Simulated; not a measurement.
# BSiGe (doublet): PBE, r2SCAN, B97M-V, PBE0, B3LYP over vertical spin and charge gaps and displaced geometries, cc-pVDZ

Aim: run BSiGe (doublet) with these functionals over vertical spin and charge gaps and displaced geometries, and hold them against the top wave-function level at the same points.

Computed with an electronic-structure code, Gaussian basis. Level: cc-pVDZ, all electrons in the functionals.

The runs, in order: PBE, r2SCAN, B97M-V, PBE0, B3LYP, at charge 0, doublet; charge 0, quartet; charge 1, singlet; charge 1, triplet; displaced geometry v1; displaced geometry v2 (not every functional at every point).

21 further runs of the same task are left out: 8 that didn't finish, 13 set aside as unsound or not needed.

### Step 1. What is computed

The geometry is a PBE0/def2-TZVP stationary point (not a proven minimum). No spin-orbit coupling is included. The filled d shell of Ge may be among the frozen orbitals whatever the setting's name suggests; the logs give the count.

3 atoms, charge 0, spin multiplicity 2.

Atoms are counted from 1 here; the program's logs count them from 0.

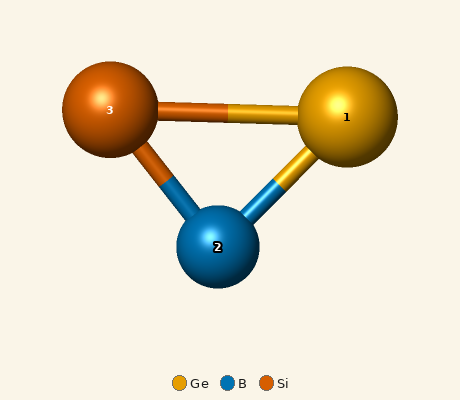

The geometry (germanium amber, boron blue, silicon orange); atoms are numbered from 1 in the order of the file.

No dispersion term is added; B97M-V holds VV10 nonlocal correlation. B3LYP takes the VWN-RPA correlation.

The geometry shown and the zero of energy belong to the point charge 0, doublet. The yardstick, UCCSD(T), and other wave-function levels (R restricted, U unrestricted, valence and pair active spaces) come from earlier runs.

### Step 2. PBE, charge 0, doublet

in.yaml reads:

```yaml
crystal:
  periodic: [false, false, false]
  atoms:
    - {symbol: Ge, position_ang: [0.000000, -0.086054, 0.763499]}
    - {symbol: B, position_ang: [0.000000, 1.232394, -0.645353]}
    - {symbol: Si, position_ang: [0.000000, -0.251817, -1.726289]}
basis:
  gaussian: {orbitals: cc-pVDZ}
magnetization: {spin_polarized: true, initial_magnetization: 1}
hamiltonian: {xc: {name: PBE}}
output: {orbitals: {seedname: orbitals}}
```

Run with:

```console
> dft run in.yaml --threads 1 --pin off --events-out ev --progress --plain --max-ram 2393MiB
```

The program printed, cut to the lines that bear on the results:

```text
Functional definition: PBE
  name "PBE"
  cite "Perdew, Burke & Ernzerhof, Phys. Rev. Lett. 77, 3865 (1996) doi:10.1103/PhysRevLett.77.3865"
  parent pbe
[...]
647 factors; integrals over basis functions are off by at most 7.1e-4 eV
[...]
mean field -65054.13885633 eV, -2390.6955076909 hartree, gradient 3.2e-5 eV, S^2 0.758669; 6 other end points of the search recorded, 0 dependent functions left out
reference -65054.13888311 eV, -2390.6955086752 hartree; 26, 25 occupied and 33, 34 virtual orbitals, 647 factors
Total energy: -65054.13888311 eV, -2390.6955086752 hartree
```

Wall time 8.5 s (1 thread of Arm Neoverse V1, shared host).

From the report: ⟨S²⟩ of the determinant 0.759 (pure doublet: 0.75).

### Step 3. PBE, charge 0, quartet

in.yaml, as its differences from that of step 2:

```diff
@@ -8,3 +8,3 @@
   gaussian: {orbitals: cc-pVDZ}
-magnetization: {spin_polarized: true, initial_magnetization: 1}
+magnetization: {spin_polarized: true, initial_magnetization: 3}
 hamiltonian: {xc: {name: PBE}}
```

Same command.

The program printed, cut to the lines that bear on the results:

```text
Functional definition: PBE
  name "PBE"
  cite "Perdew, Burke & Ernzerhof, Phys. Rev. Lett. 77, 3865 (1996) doi:10.1103/PhysRevLett.77.3865"
  parent pbe
[...]
647 factors; integrals over basis functions are off by at most 7.1e-4 eV
[...]
mean field -65052.57242001 eV, -2390.6379422180 hartree, gradient 1.8e-5 eV, S^2 3.755576; 11 other end points of the search recorded, 0 dependent functions left out
reference -65052.57244773 eV, -2390.6379432366 hartree; 27, 24 occupied and 32, 35 virtual orbitals, 647 factors
Total energy: -65052.57244773 eV, -2390.6379432366 hartree
```

Wall time 15 s (1 thread of Arm Neoverse V1, shared host).

From the report: ⟨S²⟩ of the determinant 3.756 (pure quartet: 3.75).

From charge 0, doublet: +1.566 eV.

### Step 4. PBE, charge 1, singlet

in.yaml, as its differences from that of step 3:

```diff
@@ -8,3 +8,4 @@
   gaussian: {orbitals: cc-pVDZ}
-magnetization: {spin_polarized: true, initial_magnetization: 3}
+total_charge: 1
+magnetization: {spin_polarized: true, initial_magnetization: 0}
 hamiltonian: {xc: {name: PBE}}
```

Same command.

The program printed, cut to the lines that bear on the results:

```text
Functional definition: PBE
  name "PBE"
  cite "Perdew, Burke & Ernzerhof, Phys. Rev. Lett. 77, 3865 (1996) doi:10.1103/PhysRevLett.77.3865"
  parent pbe
[...]
647 factors; integrals over basis functions are off by at most 7.1e-4 eV
[...]
mean field -65045.61684403 eV, -2390.3823295156 hartree, gradient 1.6e-5 eV, S^2 0.723687; 14 other end points of the search recorded, 0 dependent functions left out
reference -65045.61687269 eV, -2390.3823305687 hartree; 25, 25 occupied and 34, 34 virtual orbitals, 647 factors
Total energy: -65045.61687269 eV, -2390.3823305687 hartree
```

Wall time 18 s (1 thread of Arm Neoverse V1, shared host).

From the report: ⟨S²⟩ of the determinant 0.724 (pure singlet: 0.00). The determinant is far from a pure spin state, so its energy mixes those of several spin states (harmless only where they are near-degenerate, as at dissociation).

From charge 0, doublet: +8.522 eV.

### Step 5. PBE, charge 1, triplet

in.yaml, as its differences from that of step 4:

```diff
@@ -9,3 +9,3 @@
 total_charge: 1
-magnetization: {spin_polarized: true, initial_magnetization: 0}
+magnetization: {spin_polarized: true, initial_magnetization: 2}
 hamiltonian: {xc: {name: PBE}}
```

Same command.

The program printed, cut to the lines that bear on the results:

```text
Functional definition: PBE
  name "PBE"
  cite "Perdew, Burke & Ernzerhof, Phys. Rev. Lett. 77, 3865 (1996) doi:10.1103/PhysRevLett.77.3865"
  parent pbe
[...]
647 factors; integrals over basis functions are off by at most 7.1e-4 eV
[...]
mean field -65045.55141568 eV, -2390.3799250679 hartree, gradient 8.9e-6 eV, S^2 2.008783; 5 other end points of the search recorded, 0 dependent functions left out
reference -65045.55144526 eV, -2390.3799261549 hartree; 26, 24 occupied and 33, 35 virtual orbitals, 647 factors
Total energy: -65045.55144526 eV, -2390.3799261549 hartree
```

Run time: 8 s. Hardware: 1 thread of Arm Neoverse V1, shared host.

From the report: ⟨S²⟩ of the determinant 2.009 (pure triplet: 2.00).

From charge 0, doublet: +8.587 eV.

### Step 6. PBE, displaced geometry v1

in.yaml reads:

```yaml
crystal:
  periodic: [false, false, false]
  atoms:
    - {symbol: Ge, position_ang: [-0.011787, -0.095360, 0.778119]}
    - {symbol: B, position_ang: [-0.012620, 1.206946, -0.641886]}
    - {symbol: Si, position_ang: [0.035344, -0.217955, -1.765435]}
basis:
  gaussian: {orbitals: cc-pVDZ}
magnetization: {spin_polarized: true, initial_magnetization: 1}
hamiltonian: {xc: {name: PBE}}
output: {orbitals: {seedname: orbitals}}
```

The command is unchanged.

The program printed, cut to the lines that bear on the results:

```text
Functional definition: PBE
  name "PBE"
  cite "Perdew, Burke & Ernzerhof, Phys. Rev. Lett. 77, 3865 (1996) doi:10.1103/PhysRevLett.77.3865"
  parent pbe
[...]
647 factors; integrals over basis functions are off by at most 7.3e-4 eV
[...]
mean field -65054.13461745 eV, -2390.6953519150 hartree, gradient 4.9e-5 eV, S^2 0.756637; 8 other end points of the search recorded, 0 dependent functions left out
reference -65054.13464429 eV, -2390.6953529013 hartree; 26, 25 occupied and 33, 34 virtual orbitals, 647 factors
Total energy: -65054.13464429 eV, -2390.6953529013 hartree
```

Run time: 7.5 s. Hardware: 1 thread of Arm Neoverse V1, shared host.

From the report: ⟨S²⟩ of the determinant 0.757 (pure doublet: 0.75).

From charge 0, doublet: +0.004 eV.

### Step 7. PBE, displaced geometry v2

in.yaml reads:

```yaml
crystal:
  periodic: [false, false, false]
  atoms:
    - {symbol: Ge, position_ang: [0.038204, -0.080810, 0.761516]}
    - {symbol: B, position_ang: [-0.126670, 1.246012, -0.635742]}
    - {symbol: Si, position_ang: [-0.050050, -0.270623, -1.724858]}
basis:
  gaussian: {orbitals: cc-pVDZ}
magnetization: {spin_polarized: true, initial_magnetization: 1}
hamiltonian: {xc: {name: PBE}}
output: {orbitals: {seedname: orbitals}}
```

Same command.

The program printed, cut to the lines that bear on the results:

```text
Functional definition: PBE
  name "PBE"
  cite "Perdew, Burke & Ernzerhof, Phys. Rev. Lett. 77, 3865 (1996) doi:10.1103/PhysRevLett.77.3865"
  parent pbe
[...]
647 factors; integrals over basis functions are off by at most 7.3e-4 eV
[...]
mean field -65054.14659291 eV, -2390.6957920053 hartree, gradient 1.1e-5 eV, S^2 0.760297; 7 other end points of the search recorded, 0 dependent functions left out
reference -65054.14661973 eV, -2390.6957929909 hartree; 26, 25 occupied and 33, 34 virtual orbitals, 647 factors
Total energy: -65054.14661973 eV, -2390.6957929909 hartree
```

Wall time 10 s (1 thread of Arm Neoverse V1, shared host).

From the report: ⟨S²⟩ of the determinant 0.760 (pure doublet: 0.75).

From charge 0, doublet: -0.008 eV.

### Step 8. r2SCAN, charge 0, doublet

in.yaml reads:

```yaml
crystal:
  periodic: [false, false, false]
  atoms:
    - {symbol: Ge, position_ang: [0.000000, -0.086054, 0.763499]}
    - {symbol: B, position_ang: [0.000000, 1.232394, -0.645353]}
    - {symbol: Si, position_ang: [0.000000, -0.251817, -1.726289]}
basis:
  gaussian: {orbitals: cc-pVDZ}
magnetization: {spin_polarized: true, initial_magnetization: 1}
hamiltonian: {xc: {name: r2SCAN}}
```

Same command.

The program printed, cut to the lines that bear on the results:

```text
Functional definition: r2SCAN
  name "r2SCAN"
  cite "Furness, Kaplan, Ning, Perdew & Sun, J. Phys. Chem. Lett. 11, 8208 (2020) doi:10.1021/acs.jpclett.0c02405"
  cite "Furness, Kaplan, Ning, Perdew & Sun, J. Phys. Chem. Lett. 11, 9248 (2020) doi:10.1021/acs.jpclett.0c03077"
  parent r2scan
[...]
647 factors; integrals over basis functions are off by at most 7.1e-4 eV
[...]
mean field -65066.03664998 eV, -2391.1327435431 hartree, gradient 7.4e-6 eV, S^2 0.815891; 10 other end points of the search recorded, 0 dependent functions left out
reference -65066.03665920 eV, -2391.1327438819 hartree; 26, 25 occupied and 33, 34 virtual orbitals, 647 factors
Total energy: -65066.03665920 eV, -2391.1327438819 hartree
```

It took 29 s on 1 thread of Arm Neoverse V1, shared host.

From the report: ⟨S²⟩ of the determinant 0.816 (pure doublet: 0.75).

### Step 9. r2SCAN, charge 0, quartet

in.yaml, as its differences from that of step 8:

```diff
@@ -8,3 +8,4 @@
   gaussian: {orbitals: cc-pVDZ}
-magnetization: {spin_polarized: true, initial_magnetization: 1}
+magnetization: {spin_polarized: true, initial_magnetization: 3}
 hamiltonian: {xc: {name: r2SCAN}}
+output: {forces: true}
```

Same command.

The program printed:

```text
Functional definition: r2SCAN
  name "r2SCAN"
  cite "Furness, Kaplan, Ning, Perdew & Sun, J. Phys. Chem. Lett. 11, 8208 (2020) doi:10.1021/acs.jpclett.0c02405"
  cite "Furness, Kaplan, Ning, Perdew & Sun, J. Phys. Chem. Lett. 11, 9248 (2020) doi:10.1021/acs.jpclett.0c03077"
  parent r2scan
  parameter k0 = 0.174
  parameter k1 = 0.065
  parameter a1 = 4.9479
  exchange = r2scan_x(k0 = k0, k1 = k1, a1 = a1)
  correlation = r2scan_c
647 factors; integrals over basis functions are off by at most 7.1e-4 eV
mean field evaluation 1: about -65058.9195 eV, gradient 2.7e1 eV
mean field evaluation 2: about -65033.4332 eV, gradient 5.1e1 eV
mean field evaluation 4: about -65063.5358 eV, gradient 1.1e1 eV
mean field evaluation 8: about -65064.6443 eV, gradient 2.7e-1 eV
mean field evaluation 16: about -65064.6471 eV, gradient 6.0e-4 eV
mean field evaluation 32: about -65062.1285 eV, gradient 1.1e1 eV
mean field evaluation 64: about -65063.5966 eV, gradient 5.8e-1 eV
mean field -65064.64705344 eV, -2391.0816768123 hartree, gradient 1.5e-5 eV, S^2 3.761815; 12 other end points of the search recorded, 0 dependent functions left out
the calculation of the forces begins
reference -65064.64706311 eV, -2391.0816771676 hartree; 27, 24 occupied and 32, 35 virtual orbitals, 647 factors
Total energy: -65064.64706311 eV, -2391.0816771676 hartree
Atom 0 at     0.000000    -0.086054     0.763499 Å, force     0.000000    -1.708329    -0.006731 eV/Å
Atom 1 at     0.000000     1.232394    -0.645353 Å, force     0.000000     4.163368     0.167142 eV/Å
Atom 2 at     0.000000    -0.251817    -1.726289 Å, force    -0.000000    -2.455040    -0.160411 eV/Å
Dipole moment:     0.000000    -0.130671     0.072504 e Å
```

It took 33 s on 1 thread of Arm Neoverse V1, shared host.

From the report: ⟨S²⟩ of the determinant 3.762 (pure quartet: 3.75).

From charge 0, doublet: +1.390 eV.

### Step 10. r2SCAN, charge 1, singlet

in.yaml, as its differences from that of step 9:

```diff
@@ -8,4 +8,4 @@
   gaussian: {orbitals: cc-pVDZ}
-magnetization: {spin_polarized: true, initial_magnetization: 3}
+total_charge: 1
+magnetization: {spin_polarized: true, initial_magnetization: 0}
 hamiltonian: {xc: {name: r2SCAN}}
-output: {forces: true}
```

Launched as before.

The program printed, cut to the lines that bear on the results:

```text
Functional definition: r2SCAN
  name "r2SCAN"
  cite "Furness, Kaplan, Ning, Perdew & Sun, J. Phys. Chem. Lett. 11, 8208 (2020) doi:10.1021/acs.jpclett.0c02405"
  cite "Furness, Kaplan, Ning, Perdew & Sun, J. Phys. Chem. Lett. 11, 9248 (2020) doi:10.1021/acs.jpclett.0c03077"
  parent r2scan
[...]
647 factors; integrals over basis functions are off by at most 7.1e-4 eV
[...]
mean field -65057.44245364 eV, -2390.8169126528 hartree, gradient 1.9e-5 eV, S^2 0.865408; 16 other end points of the search recorded, 0 dependent functions left out
reference -65057.44246373 eV, -2390.8169130238 hartree; 25, 25 occupied and 34, 34 virtual orbitals, 647 factors
Total energy: -65057.44246373 eV, -2390.8169130238 hartree
```

It took 56 s on 1 thread of Arm Neoverse V1, shared host.

From the report: ⟨S²⟩ of the determinant 0.865 (pure singlet: 0.00). The determinant is far from a pure spin state, so its energy mixes those of several spin states (harmless only where they are near-degenerate, as at dissociation).

From charge 0, doublet: +8.594 eV.

### Step 11. r2SCAN, charge 1, triplet

in.yaml, as its differences from that of step 10:

```diff
@@ -9,3 +9,4 @@
 total_charge: 1
-magnetization: {spin_polarized: true, initial_magnetization: 0}
+magnetization: {spin_polarized: true, initial_magnetization: 2}
 hamiltonian: {xc: {name: r2SCAN}}
+output: {forces: true}
```

Launched as before.

The program printed:

```text
Functional definition: r2SCAN
  name "r2SCAN"
  cite "Furness, Kaplan, Ning, Perdew & Sun, J. Phys. Chem. Lett. 11, 8208 (2020) doi:10.1021/acs.jpclett.0c02405"
  cite "Furness, Kaplan, Ning, Perdew & Sun, J. Phys. Chem. Lett. 11, 9248 (2020) doi:10.1021/acs.jpclett.0c03077"
  parent r2scan
  parameter k0 = 0.174
  parameter k1 = 0.065
  parameter a1 = 4.9479
  exchange = r2scan_x(k0 = k0, k1 = k1, a1 = a1)
  correlation = r2scan_c
647 factors; integrals over basis functions are off by at most 7.1e-4 eV
mean field evaluation 1: about -65047.8234 eV, gradient 3.6e1 eV
mean field evaluation 2: about -65020.6947 eV, gradient 5.5e1 eV
mean field evaluation 4: about -65054.6030 eV, gradient 1.7e1 eV
mean field evaluation 8: about -65057.3945 eV, gradient 3.0e-1 eV
mean field evaluation 16: about -65057.3992 eV, gradient 5.0e-3 eV
mean field evaluation 32: about -65056.7041 eV, gradient 5.1e0 eV
mean field evaluation 64: about -65057.0766 eV, gradient 3.0e0 eV
mean field -65057.39917263 eV, -2390.8153221052 hartree, gradient 2.4e-6 eV, S^2 2.030553; 7 other end points of the search recorded, 0 dependent functions left out
the calculation of the forces begins
reference -65057.39918294 eV, -2390.8153224841 hartree; 26, 24 occupied and 33, 35 virtual orbitals, 647 factors
Total energy: -65057.39918294 eV, -2390.8153224841 hartree
Atom 0 at     0.000000    -0.086054     0.763499 Å, force     0.000000    -0.256730     0.305951 eV/Å
Atom 1 at     0.000000     1.232394    -0.645353 Å, force    -0.000000     1.317250     0.494502 eV/Å
Atom 2 at     0.000000    -0.251817    -1.726289 Å, force     0.000000    -1.060520    -0.800453 eV/Å
Dipole moment:     0.000000     0.039080    -0.386031 e Å
```

Run time: 25 s. Hardware: 1 thread of Arm Neoverse V1, shared host.

From the report: ⟨S²⟩ of the determinant 2.031 (pure triplet: 2.00).

From charge 0, doublet: +8.637 eV.

### Step 12. r2SCAN, displaced geometry v1

in.yaml reads:

```yaml
crystal:
  periodic: [false, false, false]
  atoms:
    - {symbol: Ge, position_ang: [-0.011787, -0.095360, 0.778119]}
    - {symbol: B, position_ang: [-0.012620, 1.206946, -0.641886]}
    - {symbol: Si, position_ang: [0.035344, -0.217955, -1.765435]}
basis:
  gaussian: {orbitals: cc-pVDZ}
magnetization: {spin_polarized: true, initial_magnetization: 1}
hamiltonian: {xc: {name: r2SCAN}}
```

Same command.

The program printed, cut to the lines that bear on the results:

```text
Functional definition: r2SCAN
  name "r2SCAN"
  cite "Furness, Kaplan, Ning, Perdew & Sun, J. Phys. Chem. Lett. 11, 8208 (2020) doi:10.1021/acs.jpclett.0c02405"
  cite "Furness, Kaplan, Ning, Perdew & Sun, J. Phys. Chem. Lett. 11, 9248 (2020) doi:10.1021/acs.jpclett.0c03077"
  parent r2scan
[...]
647 factors; integrals over basis functions are off by at most 7.3e-4 eV
[...]
mean field -65066.02328643 eV, -2391.1322524418 hartree, gradient 1.1e-5 eV, S^2 0.785668; 8 other end points of the search recorded, 0 dependent functions left out
reference -65066.02329567 eV, -2391.1322527812 hartree; 26, 25 occupied and 33, 34 virtual orbitals, 647 factors
Total energy: -65066.02329567 eV, -2391.1322527812 hartree
```

Run time: 23 s. Hardware: 1 thread of Arm Neoverse V1, shared host.

From the report: ⟨S²⟩ of the determinant 0.786 (pure doublet: 0.75).

From charge 0, doublet: +0.013 eV.

(Part 1 of 3 ends here.)
